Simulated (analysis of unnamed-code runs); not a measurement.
# Configuration-coordinate diagram: V_O in Al₂O₃

An O vacancy (V_O) in Al₂O₃ (R3̄c), in a supercell of 80 atoms, PBE. The upper curve is the defect before it captures an electron that waits at the conduction-band edge, the lower one after the capture. Points are runs on the straight line between the two relaxed structures, lines harmonic fits.

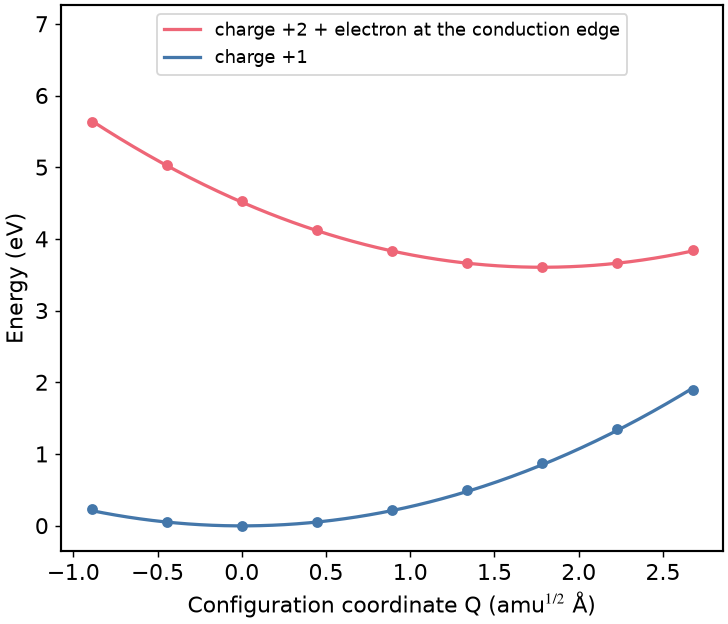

The two minima lie 1.78 amu¹ᐟ² Å apart, and the upper one is 3.61 eV higher. That 3.61 eV is the energy set free when the electron is captured; PBE makes gaps too small as a rule, so the true one is probably larger. The curves stay far apart near the minima, so no thermal barrier can be read off; the rate hangs on how far the vibrational states of the two overlap. The curvatures amount to vibrations of 47 meV below and 49 meV above; with the relaxation energies of 0.88 and 0.92 eV this gives Huang–Rhys factors of 18.6 and 18.8. One effective coordinate stands for all vibrations here.

Values given without a source come from calculations.

Measured cost of this study's runs, whether or not they are used above, all on 4 threads of Arm Neoverse V2, shared host:

| run | level | formula | atoms | charge | k-mesh | cutoff | runs | wall time |
| --- | --- | --- | --- | --- | --- | --- | --- | --- |
| relaxation of atoms | PBE | Al32O47; Al2O3 | 10 to 79 | 0 to +2 | 1×1×1 to 2×2×2 | 420 eV | 3 | 0.98 to 21 s each |
| relaxation of atoms | PBE, spin-polarised | Al32O47 | 79 | +1 | 1×1×1 | 420 eV | 1 | 36 s |
| write-host-input (post-processing) | PBE | Al2O3 | 10 | 0 | – | – | 2 | 0.17 to 0.23 s each |
| SCF, from a saved state | PBE | Al32O47 | 79 | 0 to +2 | 1×1×1 | 420 eV to 820 eV | 26 | 2.8 to 18 s each |
| SCF and fields at the nuclei, from a saved state | PBE, spin-polarised | Al32O47 | 79 | +1 | 1×1×1 | 420 eV | 1 | 13 s |
| SCF and bands | PBE | Al2O3 | 10 | 0 | 2×2×2 to 7×7×7 | 420 eV | 2 | 2.3 to 3.5 s each |
| place-levels (post-processing) | PBE | Al32O47 | 79 | 0 | – | – | 2 | 0.26 to 0.29 s each |
| SCF, from a saved state | PBE, spin-polarised | Al32O47 | 79 | +1 | 1×1×1 | 420 eV | 18 | 5.7 to 15 s each |
| SCF | PBE | Al32O47 | 79 | 0 | 1×1×1 | 820 eV | 1 | 19 s |
| overlap-orbitals (post-processing) | PBE | Al32O47 | 79 | 0 | – | – | 1 | 0.27 s |
| SCF and states at listed k-points, from a saved state | PBE | Al2O3 | 10 | 0 | 7×7×7 | 420 eV | 1 | 1.2 s |
| capture-carriers (post-processing) | PBE | Al32O47 | 79 | 0 to +1 | – | – | 4 | 0.3 to 0.32 s each |
| phonons of some atoms, from a saved state | PBE | Al32O47 | 79 | 0 | 1×1×1 | 420 eV | 1 | 4 min |
| sum-sidebands (post-processing) | PBE | Al32O47 | 79 | 0 | – | – | 2 | 0.44 to 1.1 s each |

Each time is that of one step. Some steps read the files of earlier runs, which need not all be listed here.
